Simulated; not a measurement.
**Run report: Mo17S36, single-point calculation (part 1 of 2)**

- system: Mo17S36 (defect cell, 53 atoms in the cell)
- method: DFT PBE, scalar-relativistic, plane waves, PAW, spin-polarised

The structure derives from a Materials Project entry. Figures and captions count atoms from 1; the log counts them from 0 in places.

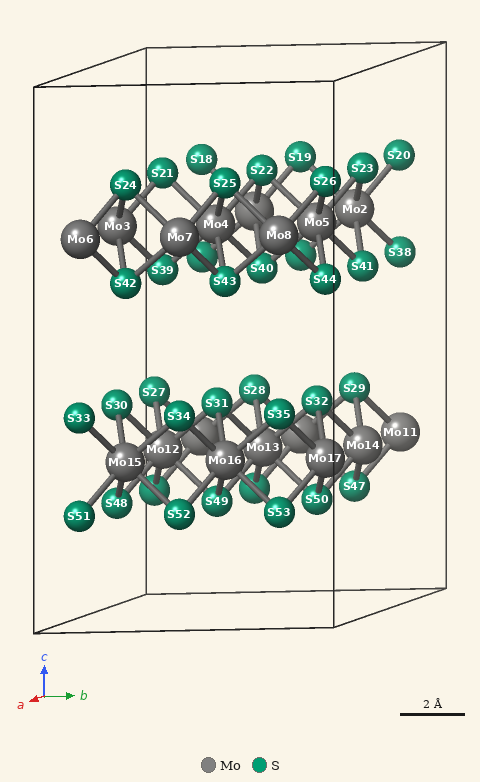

Fig. 1: The structure as given in the input (ball-and-stick view of the cell of the calculation, with the vacuum cut short, seen slightly off an axis; atoms are numbered from 1 in the order of the input). An atom can appear more than once, as a periodic image. Near neighbours in the periodic cell (some may lie outside the picture): Mo has 6 S at 2.36 to 2.43 Å; S has 2 Mo at 2.36 to 2.38 Å; S has 3 Mo at 2.40 to 2.43 Å.

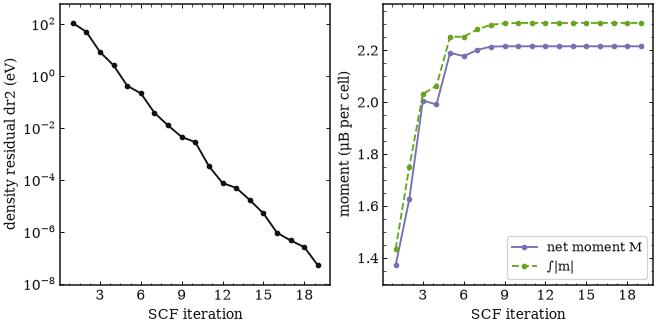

Fig. 2: Convergence of the self-consistent field: density residual dr2 and magnetic moment against the SCF iteration. The residual falls at every step. The net moment goes from 1.4 to 2.2 μB per cell.

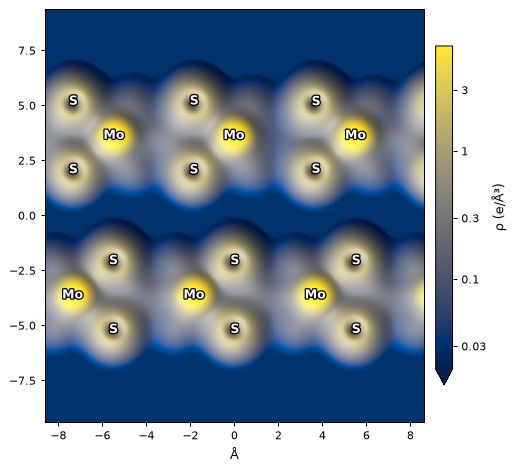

Fig. 3: Valence pseudo-density on the (110) plane of the calculation cell, a cut from vacuum to vacuum. The section cuts through Mo and S sites. Mo–S (2.38 Å): ρ is about 0.65 e/Å³ halfway. Mo–S (2.41 Å): ρ is about 0.6 e/Å³ halfway. The density dies away to nearly zero in the vacuum. In a PAW calculation such maps are meaningful between the atoms, not at the nuclei.

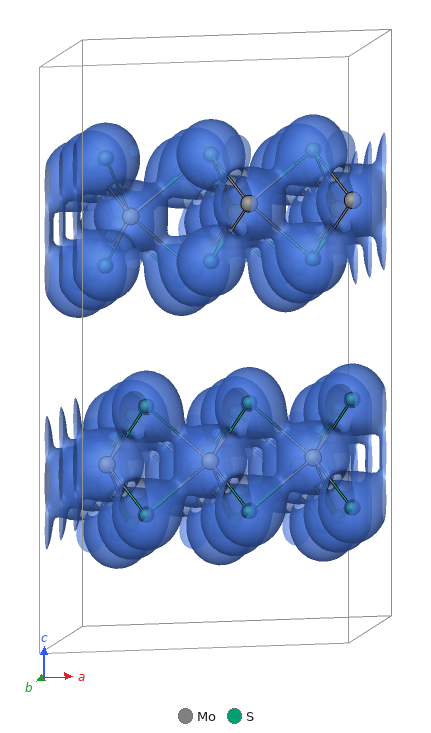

Fig. 4: Isosurface of the valence electron density at 0.5 e/Å³ (blue), seen at an oblique angle. Sticks mark near contacts. At this value the density is joined into sheets; it holds about 70 % of the electrons treated as valence (semicore included). On the grid the lowest density along these lines, outside the cores, is 0.67 e/Å³ (Mo–S, 2.36 Å) and 0.61 e/Å³ (Mo–S, 2.40 Å).

The input that produced these results follows, with the program's output.

### The input
```yaml
crystal:
  lattice:
    - [9.553624, 0.0, 0.0]
    - [-4.776812, 8.273681, 0.0]
    - [0.0, 0.0, 21.670535]
  atoms:
    - { symbol: Mo, position: [0.218019834, 0.4422477425, 0.1670855145] }
    - { symbol: Mo, position: [0.2210555299, 0.7771753482, 0.1676990972], spin: 0.12 }
    - { symbol: Mo, position: [0.5551329116, 0.1115543689, 0.1674355428], spin: 0.13 }
    - { symbol: Mo, position: [0.555763196, 0.4396761863, 0.1672717976], spin: 0.07 }
    - { symbol: Mo, position: [0.5561301816, 0.7764440275, 0.1674112906] }
    - { symbol: Mo, position: [0.8905001411, 0.1147929515, 0.1672653595] }
    - { symbol: Mo, position: [0.8881659035, 0.4441554714, 0.167419482] }
    - { symbol: Mo, position: [0.8927647909, 0.7764805742, 0.167517905], spin: 0.07 }
    - { symbol: Mo, position: [0.1109048465, 0.22178895, 0.8327205166] }
    - { symbol: Mo, position: [0.1108846039, 0.5550547716, 0.8327110676] }
    - { symbol: Mo, position: [0.1108627758, 0.8883726181, 0.8327186108] }
    - { symbol: Mo, position: [0.4443015996, 0.2218229408, 0.8327193699] }
    - { symbol: Mo, position: [0.4442672045, 0.5550815904, 0.8327250319] }
    - { symbol: Mo, position: [0.4442676945, 0.888403871, 0.8327260415] }
    - { symbol: Mo, position: [0.7775657192, 0.2217698088, 0.8327093067] }
    - { symbol: Mo, position: [0.7775301518, 0.5550590293, 0.8327070507] }
    - { symbol: Mo, position: [0.7775317777, 0.8883748654, 0.8327230192] }
    - { symbol: S, position: [0.1070935071, 0.2249247578, 0.2384353441], spin: 0.16 }
    - { symbol: S, position: [0.1092978003, 0.5544993326, 0.2396739681] }
    - { symbol: S, position: [0.1092195844, 0.8837804234, 0.2391528493], spin: 0.16 }
    - { symbol: S, position: [0.446215721, 0.2220333063, 0.238242558], spin: 0.14 }
    - { symbol: S, position: [0.4424527395, 0.5515976057, 0.2390141167] }
    - { symbol: S, position: [0.4445158082, 0.8881558262, 0.2395984736] }
    - { symbol: S, position: [0.77730922, 0.2230453724, 0.2396028289] }
    - { symbol: S, position: [0.7777070644, 0.5539841219, 0.2397319039] }
    - { symbol: S, position: [0.7807803637, 0.889957223, 0.2391200255] }
    - { symbol: S, position: [0.2220325067, 0.1106475844, 0.9048110449] }
    - { symbol: S, position: [0.2220381456, 0.4439993455, 0.9048360266] }
    - { symbol: S, position: [0.2220054136, 0.7772821285, 0.9048271059] }
    - { symbol: S, position: [0.5553554804, 0.1106548282, 0.9048303834] }
    - { symbol: S, position: [0.5553719108, 0.4439936499, 0.904850537] }
    - { symbol: S, position: [0.5553422108, 0.7772743661, 0.9048478397] }
    - { symbol: S, position: [0.8886612407, 0.110633952, 0.9048213578] }
    - { symbol: S, position: [0.8886607014, 0.4439859205, 0.9048177338] }
    - { symbol: S, position: [0.8886452008, 0.77725724, 0.904833467] }
    - { symbol: S, position: [0.1064245682, 0.2264767867, 0.0952439877], spin: 0.16 }
    - { symbol: S, position: [0.1093490306, 0.5558755109, 0.0951643143] }
    - { symbol: S, position: [0.1106300967, 0.8871925946, 0.0971085638], spin: 0.14 }
    - { symbol: S, position: [0.446582046, 0.2225044038, 0.0963136171], spin: 0.14 }
    - { symbol: S, position: [0.4428840255, 0.5521618935, 0.095512339] }
    - { symbol: S, position: [0.4441118669, 0.8882037573, 0.0954643027] }
    - { symbol: S, position: [0.7770091762, 0.2231546845, 0.0950854412] }
    - { symbol: S, position: [0.7782203419, 0.5546135411, 0.0951749063] }
    - { symbol: S, position: [0.7807897285, 0.8898307191, 0.0956846017] }
    - { symbol: S, position: [0.2220327812, 0.1106510345, 0.7606206803] }
    - { symbol: S, position: [0.2220671871, 0.4440128047, 0.7606021306] }
    - { symbol: S, position: [0.2220419916, 0.7772976135, 0.7606103169] }
    - { symbol: S, position: [0.5553363737, 0.1106195111, 0.7606054877] }
    - { symbol: S, position: [0.5553479051, 0.4440057026, 0.760583057] }
    - { symbol: S, position: [0.5553353507, 0.7772741268, 0.7605978524] }
    - { symbol: S, position: [0.8886522563, 0.1106083039, 0.7606116806] }
    - { symbol: S, position: [0.8886691554, 0.4439824301, 0.760589141] }
    - { symbol: S, position: [0.8886334392, 0.7772785756, 0.7605976523] }
magnetization:
  spin_polarized: true
basis:
  ecutwfc: 420
  fft_grid_basis: typed
kpoints:
  mp_grid: { grid: [3, 3, 1] }
hamiltonian:
  xc: pbe
  pseudopotentials: { kind: paw }
scf:
  occupations: { method: gaussian, width: 0.05 }
output:
  forces: true
  stress: false
  eigenvalues: true
  bader: true
  write_density: true
  volumetric_format: npy
  populations: true
```

Command:
```bash
dft run input.yaml --threads 8 --pin off --max-ram 16384MiB --backend cpu --events-out ev --progress --plain --runs-dir out
```

### What the program printed
```
Engine: dft, aarch64-unknown-linux-gnu
Pseudopotentials: kind: paw
Pseudopotential: Mo, paw, valence charge 14, recommended cutoff 420 eV (normal), Mo.paw
Pseudopotential: S, paw, valence charge 6, recommended cutoff 420 eV (normal), S.paw
Functional definition: PBE
  parameter kappa = 0.804
  parameter beta = 0.06672455060314922
  exchange = pbe_x(kappa = kappa, mu = beta*pi^2/3)
  correlation = pbe_c(beta = beta)
Crystal: 53 atoms, lattice volume = 1712.918 Å³
Basis set: ecut = 420 eV, 33385 PW (Γ), exchange–correlation on 128×128×300 points (8 copies of the dense FFT grid, shifted against one another)
Bands: 281, of which v1, the nominal top of the filled ones, is band 227 counted from 1 (226 counted from 0)
Symmetry: 1 space group operations
Space group: P1 (ITA 1), of the structure as read, at distance tolerance 1.2e-4 Å
Magnetic group: BNS 1.1 (UNI 1), of the structure as read, at distance tolerance 1.2e-4 Å
k-points: 5 of 9 (time reversal used)
Non-local potential: Mo, projectors of the file, l = 0: 3, l = 1: 2, l = 2: 2, l = 3: 1
Non-local potential: S, projectors of the file, l = 0: 2, l = 1: 2, l = 2: 2
PAW form: soft (Blöchl's): semilocal exchange-correlation on the pseudo side does not see the compensation charge
PAW one-centre angular grid: Mo, 590 points (default); XC on 64 Gauss nodes
PAW one-centre angular grid: S, 110 points (default); XC on 64 Gauss nodes
Starting moments: Σ|m| = 1.29 μB on 10 of 53 sites
Initial wavefunctions: pseudopotential atomic-orbital guess
Functional: x = pbe(κ = 0.804, μ = 0.2195149727645171), c = pbe(β = 0.06672455060314922)
SCF iter   1: F=—  HF=-116787.968252 eV  |F-HF|=—  |Δ(HF+E_count)|=         —  Δρ=3.21e-2 (↑3.21e-2 ↓3.19e-2)  dr2=1.08e2  dr2_m=3.52e-2  M=1.371 μB ∫|m|=1.434 μB  β_m=0.30  ethr=3.10e-3  ⟨swp⟩=7.9  Hψ=13576  notcnv=0  defer=32
Mixer restart at iter 1: flushing history
preconditioner: auto → LDOS  [metal: Δε(μ)=0.033 eV  Ē_g=8.344 eV  σ=0.050 eV  W_gap=0.35  n_scr=308 (ndim 8)  ℏωp=16.0 eV  f_vac=0.396  D(μ)=13.38/eV (n_scr^D=50)]
spin=Collinear: LDOS preconditioning applied to the charge; magnetization (m = ρ↑ − ρ↓) channel mixes plain (no charge-response kernel on spin).
SCF iter   2: F=—  HF=-116773.107116 eV  |F-HF|=—  |Δ(HF+E_count)|=    1.49e1  Δρ=1.64e-2 (↑1.63e-2 ↓1.64e-2)  dr2=4.91e1  dr2_m=2.69e-2  M=1.625 μB ∫|m|=1.749 μB  β_m=0.28  ethr=3.10e-3  ⟨swp⟩=3.8  Hψ=6063  notcnv=0  defer=474
preconditioner: auto → Resta (q_TF=auto, 2.187 Å⁻¹)  ε∞=5.5  [insulator: Δε(μ)=0.063 eV  Ē_g=7.559 eV  σ=0.050 eV  W_gap=0.62  n_scr=308 (ndim 8)  ℏωp=16.0 eV  f_vac=0.402  D(μ)=13.01/eV (n_scr^D=50)  ε∞_Penn≈5.5  vacuum switching on, ρ_ref=4.1e-3 e/Å³]
spin=Collinear: Resta preconditioning applied to the charge; magnetization (m = ρ↑ − ρ↓) channel mixes plain (no charge-response kernel on spin).
SCF iter   3: F=—  HF=-116768.954291 eV  |F-HF|=—  |Δ(HF+E_count)|=    4.15e0  Δρ=1.04e-2 (↑1.02e-2 ↓1.04e-2)  dr2=8.28e0  dr2_m=3.06e-2  M=2.006 μB ∫|m|=2.031 μB  β_m=0.39  ethr=3.10e-3  ⟨swp⟩=3.1  Hψ=4521  notcnv=0  defer=423
SCF iter   4: F=—  HF=-116767.715454 eV  |F-HF|=—  |Δ(HF+E_count)|=    1.24e0  Δρ=5.16e-3 (↑5.12e-3 ↓5.16e-3)  dr2=2.52e0  dr2_m=9.33e-3  M=1.991 μB ∫|m|=2.063 μB  β_m=0.44  ethr=1.82e-3  ⟨swp⟩=3.7  Hψ=4160  notcnv=0  defer=423
SCF iter   5: F=—  HF=-116767.572237 eV  |F-HF|=—  |Δ(HF+E_count)|=   1.43e-1  Δρ=2.07e-3 (↑2.07e-3 ↓2.07e-3)  dr2=4.11e-1  dr2_m=3.22e-3  M=2.190 μB ∫|m|=2.252 μB  β_m=0.51  ethr=5.54e-4  ⟨swp⟩=3.1  Hψ=4447  notcnv=0  defer=446
SCF iter   6: F=—  HF=-116767.550529 eV  |F-HF|=—  |Δ(HF+E_count)|=   2.17e-2  Δρ=1.14e-3 (↑1.14e-3 ↓1.13e-3)  dr2=2.11e-1  dr2_m=5.76e-4  M=2.177 μB ∫|m|=2.252 μB  β_m=0.47  ethr=9.06e-5  ⟨swp⟩=2.9  Hψ=4240  notcnv=0  defer=454
SCF iter   7: F=—  HF=-116767.535691 eV  |F-HF|=—  |Δ(HF+E_count)|=   1.48e-2  Δρ=5.32e-4 (↑5.32e-4 ↓5.02e-4)  dr2=3.75e-2  dr2_m=1.74e-4  M=2.201 μB ∫|m|=2.280 μB  β_m=0.57  ethr=4.64e-5  ⟨swp⟩=2.2  Hψ=3977  notcnv=0  defer=454
SCF iter   8: F=—  HF=-116767.539067 eV  |F-HF|=—  |Δ(HF+E_count)|=   3.38e-3  Δρ=2.44e-4 (↑2.44e-4 ↓2.43e-4)  dr2=1.22e-2  dr2_m=2.20e-5  M=2.214 μB ∫|m|=2.298 μB  β_m=0.62  ethr=8.27e-6  ⟨swp⟩=2.1  Hψ=4201  notcnv=0  defer=454
SCF iter   9: F=—  HF=-116767.539600 eV  |F-HF|=—  |Δ(HF+E_count)|=   5.32e-4  Δρ=1.54e-4 (↑1.54e-4 ↓1.53e-4)  dr2=4.39e-3  dr2_m=2.78e-6  M=2.215 μB ∫|m|=2.303 μB  β_m=0.64  ethr=2.70e-6  ⟨swp⟩=2.0  Hψ=4013  notcnv=0  defer=454
SCF iter  10: F=—  HF=-116767.539588 eV  |F-HF|=—  |Δ(HF+E_count)|=   1.15e-5  Δρ=1.24e-4 (↑1.24e-4 ↓1.17e-4)  dr2=2.77e-3  dr2_m=2.45e-6  M=2.215 μB ∫|m|=2.305 μB  β_m=0.56  ethr=9.66e-7  ⟨swp⟩=2.0  Hψ=4365  notcnv=0  defer=454
SCF iter  11: F=—  HF=-116767.539423 eV  |F-HF|=—  |Δ(HF+E_count)|=   1.65e-4  Δρ=4.36e-5 (↑4.36e-5 ↓4.27e-5)  dr2=3.29e-4  dr2_m=4.23e-7  M=2.215 μB ∫|m|=2.305 μB  β_m=0.55  ethr=6.09e-7  ⟨swp⟩=2.0  Hψ=3818  notcnv=0  defer=454
SCF iter  12: F=—  HF=-116767.539411 eV  |F-HF|=—  |Δ(HF+E_count)|=   1.21e-5  Δρ=2.17e-5 (↑2.17e-5 ↓2.15e-5)  dr2=7.40e-5  dr2_m=2.80e-7  M=2.215 μB ∫|m|=2.305 μB  β_m=0.67  ethr=7.24e-8  ⟨swp⟩=2.0  Hψ=4122  notcnv=0  defer=454
SCF iter  13: F=—  HF=-116767.539435 eV  |F-HF|=—  |Δ(HF+E_count)|=   2.36e-5  Δρ=1.61e-5 (↑1.61e-5 ↓1.58e-5)  dr2=4.82e-5  dr2_m=6.88e-8  M=2.215 μB ∫|m|=2.305 μB  β_m=0.59  ethr=1.63e-8  ⟨swp⟩=2.0  Hψ=4153  notcnv=0  defer=454
SCF iter  14: F=—  HF=-116767.539431 eV  |F-HF|=—  |Δ(HF+E_count)|=   3.80e-6  Δρ=9.61e-6 (↑9.61e-6 ↓8.96e-6)  dr2=1.64e-5  dr2_m=3.37e-8  M=2.215 μB ∫|m|=2.305 μB  β_m=0.56  ethr=1.06e-8  ⟨swp⟩=2.0  Hψ=3917  notcnv=0  defer=454
SCF iter  15: F=—  HF=-116767.539431 eV  |F-HF|=—  |Δ(HF+E_count)|=   2.27e-7  Δρ=5.23e-6 (↑5.23e-6 ↓4.97e-6)  dr2=5.01e-6  dr2_m=6.57e-9  M=2.215 μB ∫|m|=2.305 μB  β_m=0.50  ethr=3.61e-9  ⟨swp⟩=2.0  Hψ=3930  notcnv=0  defer=454
SCF iter  16: F=—  HF=-116767.539430 eV  |F-HF|=—  |Δ(HF+E_count)|=   4.06e-7  Δρ=2.40e-6 (↑2.36e-6 ↓2.40e-6)  dr2=8.99e-7  dr2_m=1.88e-9  M=2.215 μB ∫|m|=2.305 μB  β_m=0.54  ethr=1.10e-9  ⟨swp⟩=2.0  Hψ=3978  notcnv=0  defer=454
SCF iter  17: F=—  HF=-116767.539430 eV  |F-HF|=—  |Δ(HF+E_count)|=   2.22e-7  Δρ=1.52e-6 (↑1.51e-6 ↓1.52e-6)  dr2=4.54e-7  dr2_m=1.28e-9  M=2.215 μB ∫|m|=2.305 μB  β_m=0.55  ethr=1.98e-10  ⟨swp⟩=2.8  Hψ=4302  notcnv=0  defer=454
SCF iter  18: F=—  HF=-116767.539430 eV  |F-HF|=—  |Δ(HF+E_count)|=   5.09e-8  Δρ=1.12e-6 (↑1.12e-6 ↓1.07e-6)  dr2=2.52e-7  dr2_m=2.66e-10  M=2.215 μB ∫|m|=2.305 μB  β_m=0.51  ethr=9.99e-11  ⟨swp⟩=2.0  Hψ=3984  notcnv=0  defer=454
SCF iter  19: F=-116767.539430 eV  HF=-116767.539430 eV  |F-HF|=3.53e-8  |Δ(HF+E_count)|=   2.31e-8  Δρ=5.17e-7 (↑5.17e-7 ↓4.96e-7)  dr2=4.97e-8  dr2_m=1.36e-10  M=2.215 μB ∫|m|=2.305 μB  ethr=2.20e-11  ⟨swp⟩=12.0  Hψ=13967  notcnv=0
SCF 1 converged in 19 iterations: F = -116767.539430 eV  dr2 = 4.97e-8
  greatest PAW one-centre occupation: 0.998 electrons in one spin orbital (limit 2), on the Mo atom at site 2 (counted from 0), in its partial waves of l = 0
SCF converged after 19 iterations
Magnetization: 2.2147 μB (228.1073 up, 225.8927 down)
Absolute magnetization: 2.3022 μB (∫|ρ↑−ρ↓|, with the PAW one-centre terms)
Spin contamination: 0.0109 ħ² per cell (⟨S²⟩ above its minimum at these occupations)
Per-site moments (μB) at R_I (Å): [(0.03423100607087263, 0.9772011838290975), (0.12200551118636467, 0.9817732463363515), (0.1261854653537847, 0.980459558571908), (0.07275145310030046, 0.9755503186577255), (-0.007855109557044512, 0.9984563469564031), (0.03208524277944425, 0.9753093370822856), (0.013985009356301438, 0.9914061933754426), (0.06618933469998059, 0.9741953039964482), (-3.449326937880873e-5, 0.995344746003893), (-4.468780771599125e-5, 0.9953286846814954), (-1.4056745465093308e-5, 0.9953596289150548), (-2.6205315124162246e-5, 0.9953322080334392), (-5.743936933276085e-7, 0.9953411799735103), (-4.2459552176588275e-5, 0.9953645817304665), (-4.9390615770997404e-5, 0.9953186007433931), (1.4162442128951213e-5, 0.9952992863293962), (-7.293277553756485e-6, 0.9953444915079833), (0.1553581595738771, 0.9753093370822856), (0.014759438269128875, 0.9933508142495464), (0.1560192973956971, 0.9776482646604638), (0.14462999117075542, 0.9768468271364611), (0.008868089726885041, 0.9992868838994675), (0.0015647175204353163, 0.9973569676744047), (0.014169578470576922, 0.9928812267453948), (0.015512878715557826, 0.991501033260247), (0.009571761434802966, 0.9993783882404077), (-1.5974103788535865e-7, 0.9953526185534303), (8.757434086606035e-5, 0.995344746003893), (6.393882475413746e-5, 0.9953632529063405), (7.243063907659255e-5, 0.9953488975366539), (3.5583524239744166e-5, 0.9953322080334392), (7.944356627442879e-6, 0.9953411799735103), (8.366514947477391e-5, 0.9953462018665532), (-5.098621667253379e-5, 0.9952992863293962), (1.9689376328224077e-5, 0.9953596289150548), (0.1639571606493529, 0.9772011838290975), (0.01444243137911912, 0.9934971874520625), (0.13696376765853252, 0.9741953039964482), (0.14335274094754943, 0.9755503186577255), (0.00883167580228123, 0.999200766245791), (0.0016249919785169935, 0.9974839616122176), (0.014942830699219705, 0.9934765749647145), (0.01468962163544141, 0.9914061933754426), (0.009696621050872288, 0.9995035669141255), (4.1377562285752265e-6, 0.9953982307317683), (1.325408682578698e-5, 0.9953435384221343), (1.453416923966012e-5, 0.9953436884905367), (1.5052291135413445e-5, 0.9953263533676843), (1.5376979063329175e-5, 0.9953206815641813), (6.718899228460826e-6, 0.9953643337324541), (1.3426593216698692e-5, 0.995339132173263), (-4.4075826904075e-6, 0.9953721858030622), (1.506956233515256e-5, 0.9953331544104727)]
Free energy (F): -116767.539430 eV
Harris-Foulkes:  -116767.539430 eV  (|F-HF|=3.53e-8)
Internal energy: -116767.529589 eV  (E = F + TS)
E sigma→0 (E₀):  -116767.534510 eV
Entropy (-TS):   -0.009842 eV (-0.186 meV/atom)
Fermi energy:    3.338986 eV
--- Per-component energies (eV) ---
  E_band       = -5912.599566
  E_kinetic    = 11339.251989
  E_local      = -174327.962333  (includes V_loc(G=0)·N_el)
  E_nonlocal   = 3442.657759
  E_hartree    = 81645.009812
  E_xc         = -6615.480245
  E_vxc        = -7041.343938  (∫ρ·V_xc dr)
  E_paw        = -76025.223258  (= ΣΔE_a)
  E_vpaw       = -2615.194365  (= ΣTr[D̂ρ^β])
  E_aug_tail   = 0.000740  (compensation charges beyond the density's cutoff)
  E_ewald      = 43774.215949
  E_smearing   = -0.009842  (= −TS)
  E_closure    = -0.000000  (closes the sum)
  Σ components = -116767.539430   (vs F -116767.539430, Δ=0.00e0)
```

Timing: the run behind this (53 atoms in its input) took 12 min on 8 threads of Arm Neoverse N1, with a peak memory of 12 GiB. The host was shared, so the time is rough. The program was a development build.
